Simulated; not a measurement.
# Bilayer GaSe: surface electronic structure, part 4 of 4

How far below the vacuum do the levels of bilayer GaSe lie, and where along the normal do they sit?

What experiments report for this system:
- Band energy, valence band maximum against Fermi level, 3 tetralayers: -1.3 eV (ARPES, 60 eV photons; MBE grown on bilayer graphene; 300 K; relative to Fermi level, so depends on doping and band alignment with the graphene substrate). “Tunable Quasiparticle Band Gap in Few Layer GaSe/graphene Van der Waals Heterostructures”, 2017, arxiv:1707.01288.

DFT, PBEsol, plane-wave PAW, default files, scalar-relativistic.

So far, gap on the k-mesh (eV): step 2 (relaxing the atoms) 1.53; step 4 (field of 0.05 V/Å) 1.46; step 5 (field of 0.1 V/Å) 1.46; step 6 (field of 0.2 V/Å) 1.44; step 7 (field of 0.3 V/Å) 1.41.

### 8. Field of 0.4 V/Å

A field of 0.4 V/Å is put across the sheets, as a gate would, with the atoms held; the dipole correction keeps the images out.

input.yaml reads:

```yaml
crystal:
  lattice:
    - [3.742, 0.0, 0.0]
    - [-1.871, 3.240667061, 0.0]
    - [0.0, 0.0, 27.7352]
  atoms:
    - { symbol: Se, position: [0.3333333333, 0.6666666667, 0.7246854666] }
    - { symbol: Ga, position: [0.6666666667, 0.3333333333, 0.6827612039] }
    - { symbol: Ga, position: [0.6666666667, 0.3333333333, 0.5957925062] }
    - { symbol: Se, position: [0.3333333333, 0.6666666667, 0.5539719069] }
    - { symbol: Se, position: [0.6666666667, 0.3333333333, 0.4460280931] }
    - { symbol: Ga, position: [0.3333333333, 0.6666666667, 0.4042074938] }
    - { symbol: Ga, position: [0.3333333333, 0.6666666667, 0.3172387961] }
    - { symbol: Se, position: [0.6666666667, 0.3333333333, 0.2753145334] }
kpoints:
  mp_grid: { grid: [12, 12, 1] }
  band_path:
    path:
      - [0.3333333333333, 0.3333333333333, 0.0]
      - [0.0, 0.0, 0.0]
      - [0.5, 0.0, 0.0]
      - [0.3333333333333, 0.3333333333333, 0.0]
    npoints: 16
scf:
  occupations: { method: fermi_dirac, width: 0.02 }
  n_extra_bands: 11
hamiltonian:
  xc: pbesol
  pseudopotentials: { kind: paw }
output:
  forces: true
  write_potential: true
  volumetric_format: []
  fatbands: true
efield:
  axis: 3
  dipole_correction: true
  amplitude: 0.4
```

Run with:

```console
$ dft run input.yaml --threads 4 --pin off --max-ram 11264MiB --backend cpu --events-out ev --progress --plain --runs-dir out
```

Numbers of over 12 decimals in the logs are rounded to 6 here.

Output:

```text
[...]
Crystal: 8 atoms, lattice volume = 336.333 Å³
Basis set: ecut = 420 eV, 6597 PW (Γ), exchange–correlation on 54×54×384 points (8 copies of the dense FFT grid, shifted against one another)
Bands: 69, of which v1, the nominal top of the filled ones, is band 58 counted from 1 (57 counted from 0)
Symmetry: 6 space group operations
k-points: 19 of 144 (time reversal used)
[...]
SCF iter  11: F=-36674.106063 eV  HF=-36674.106063 eV  |F-HF|=3.58e-9  |Δ(HF+E_count)|=  5.82e-10  Δρ=2.03e-6  dr2=1.19e-8  ethr=8.62e-11  p=0.360 e·Å  D=1.94e-1 V/Å  ΔV_dip=-5.38 eV  dr2_dipole=1.97e-12  V_vac-E_F(+/−)=6.69/2.34 eV  ⟨swp⟩=17.6  Hψ=11037  notcnv=0
SCF 1 converged in 11 iterations: F = -36674.106063 eV  dr2 = 1.19e-8
[...]
SCF converged after 11 iterations
Free energy (F): -36674.106063 eV
[...]
Internal energy: -36674.106063 eV  (E = F + TS)
E sigma→0 (E₀):  -36674.106063 eV
Fermi energy:    2.518485 eV
Dipole field:    D = 0.193864 V/Å  (p = 0.360333 e·Å, saw-weighted, corrected)
Work function:   not extracted (applied field tilts the vacuum); planar V_es + V_field profile in the machine report
[...]
--- Forces (eV/Å), atoms counted from 1 ---
  atom   1  Se     0.00000000    -0.00000000     0.03670976
  atom   2  Ga     0.00000000     0.00000000     0.11616267
  atom   3  Ga     0.00000000     0.00000000     0.06609742
  atom   4  Se     0.00000000    -0.00000000    -0.07676212
  atom   5  Se     0.00000000     0.00000000    -0.02799798
  atom   6  Ga     0.00000000    -0.00000000     0.04102210
  atom   7  Ga     0.00000000    -0.00000000    -0.00240616
  atom   8  Se    -0.00000000     0.00000000    -0.15284847
  max |Σ_I F_I| component: 2.28e-5 eV/Å
--- Band table (eV; the first three rows and the last of 19) ---
  k-point 0: bands = [... 54 lower, 0.9072, 1.1141, 1.1141, 1.7441, 3.1810, 3.8851, 4.1095, 4.4997, ... 7 higher]
  k-point 1: bands = [... 54 lower, 0.7901, 1.0018, 1.0191, 1.8178, 3.6951, 4.2913, 4.5380, 4.9517, ... 7 higher]
  k-point 2: bands = [... 54 lower, 0.4981, 0.7246, 1.0659, 1.7307, 4.2762, 4.4138, 4.7420, 4.9246, ... 7 higher]
  k-point 18: bands = [... 54 lower, -0.5050, -0.3993, 0.0791, 0.1390, 3.4814, 4.0582, 4.6006, 4.9683, ... 7 higher]
```

Run time: 66 s. Hardware: 4 threads of Intel Xeon at 2.50GHz (Skylake/Cascade Lake), shared host; peak memory 1.3 GiB.

Numbers from this step:

- free energy: -36674.1061 eV
- Fermi energy: 2.518 eV
- gap on the k-mesh: 1.363 eV
- gap on the path: 1.362 eV
- least direct gap on the path: 1.437 eV
- valence top on path: 0.0017 eV
- dipole of the cell along the normal: 0.36 e*A

Electronic bands along the path, in eV, zero at the valence-band maximum; v1 is the highest filled band, c1 the lowest empty one:

| point | v4 | v3 | v2 | v1 | c1 | c2 | c3 | c4 |
| --- | --- | --- | --- | --- | --- | --- | --- | --- |
| K | -2.32 | -2.22 | -1.74 | -1.68 | 1.66 | 2.24 | 2.78 | 3.15 |
| Γ | -0.91 | -0.70 | -0.70 | -0.07 | 1.36 | 2.07 | 2.29 | 2.68 |
| M | -2.23 | -1.97 | -1.96 | -1.59 | 1.44 | 1.50 | 1.99 | 2.16 |
| K | -2.32 | -2.22 | -1.74 | -1.68 | 1.66 | 2.24 | 2.78 | 3.15 |

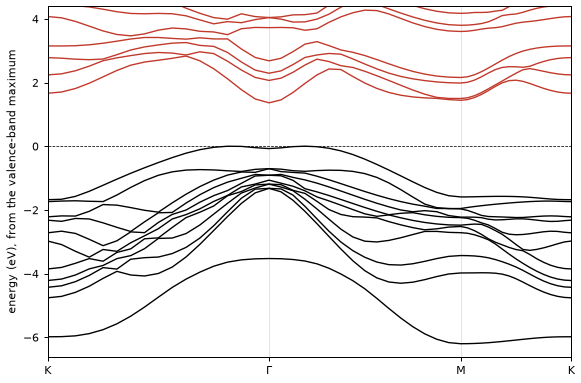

Electronic bands along the path; lines of filled and empty bands in two colours.

The two runs compared:

| quantity | this run | base run | difference |
| --- | --- | --- | --- |
| gap on the k-mesh (eV) | 1.3632 | 1.4664 | -0.103 |

The two runs differ clearly in the gap on the k-mesh: 1.36 eV against 1.47 eV.

### 9. Results

| Quantity | Value |
| --- | --- |
| ionisation potential | 5.38 eV |
| electron affinity (Kohn–Sham) | 3.91 eV |

What this shows: The valence top of bilayer GaSe lies 5.38 eV below the vacuum and the lowest empty level 3.91 eV. The gap on the path is indirect, from a point between K and Γ to Γ. At 21.2 eV the valence spectrum has its highest listed peak within 10.8 eV at 2.1 eV (Se 4p). At 1486.7 eV the valence spectrum has its highest listed peaks within 13 eV at 2.1 eV (Se 4p) and 6.6 eV (mixed, Ga 4s leading), and the deeper Ga 3d line at 14.6 eV is higher still (without the spin–orbit splitting that a measurement shows). The shell named is the one with most of the intensity, cross sections included, not always the one with most states there. In the main run, from 1486.7 eV towards hard X-rays the Se 4s share grows by 38 points, as its cross section falls more slowly with photon energy than those of the shells it gains on. With a field of 0.4 V/Å along the normal, the gap moves from 1.47 to 1.36 eV. No difference from the measured values is worked out, since they weren't matched one to one with these outputs. The in-plane lattice is the parent's, not this functional's own, and band edges are sensitive to such strain. Semilocal functionals put filled localised shells such as Ga 3d too near the top of the filled states. The affinity uses the Kohn–Sham gap, which is too small, so the true affinity is lower and the true ionisation potential usually higher.

[Logs are printed without paths, hosts, clocks, repeated set-up lines and the standing remarks that a program may print on its own settings, such as how far it seeks lower states.]

[Hosts, paths, dates, database ids (printed as entryN), source tags and the programs' standing remarks are cut or masked in the printed files.]

[Maps of the electrostatic potential energy from the program leave out the sawtooth potential of an applied field or a dipole correction, so their vacuum need not be flat; work functions include it.]
